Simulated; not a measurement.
# GaAs: vibrational heat capacity

GaAs in the cubic space group F4̄3m, with a = 5.603 Å. The phonons behind the curve were computed with LDA from force constants that density-functional perturbation theory gave on 4 × 4 × 4 wavevectors, at the computed lattice constants.

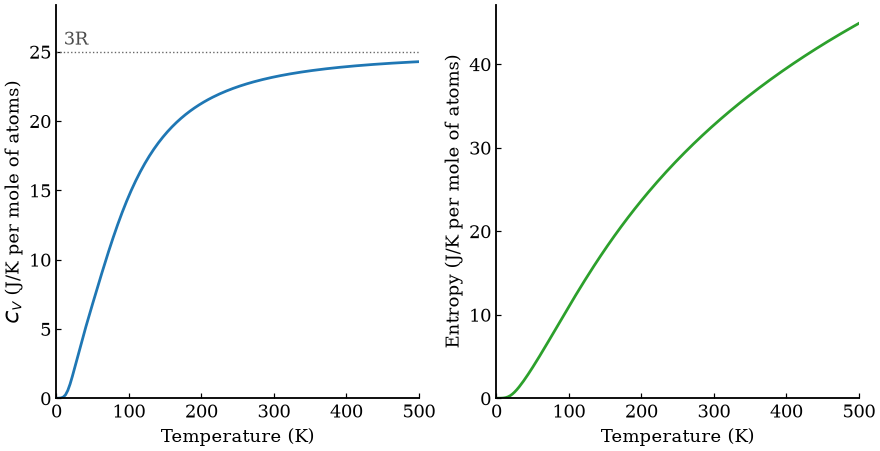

At 300 K the heat capacity is 23.2 J/K per mole of atoms, 93 % of the classical 3R = 24.9. It passes half of the classical value at 84 K. The highest phonon frequency is 286 cm⁻¹, which corresponds to 411 K: far below that temperature the stiffest modes are hardly excited. The vibrational entropy at 300 K is 32.7 J/K per mole of atoms. The calculation is harmonic and at constant volume, so a measured heat capacity at constant pressure lies somewhat higher at high temperature.

Measured cost: 10 min on 4 threads of AMD EPYC 7571, shared host (DFPT phonons, LDA, GaAs, 2 atoms, k-mesh 12×12×12, cutoff 420 eV, q-mesh 4×4×4).
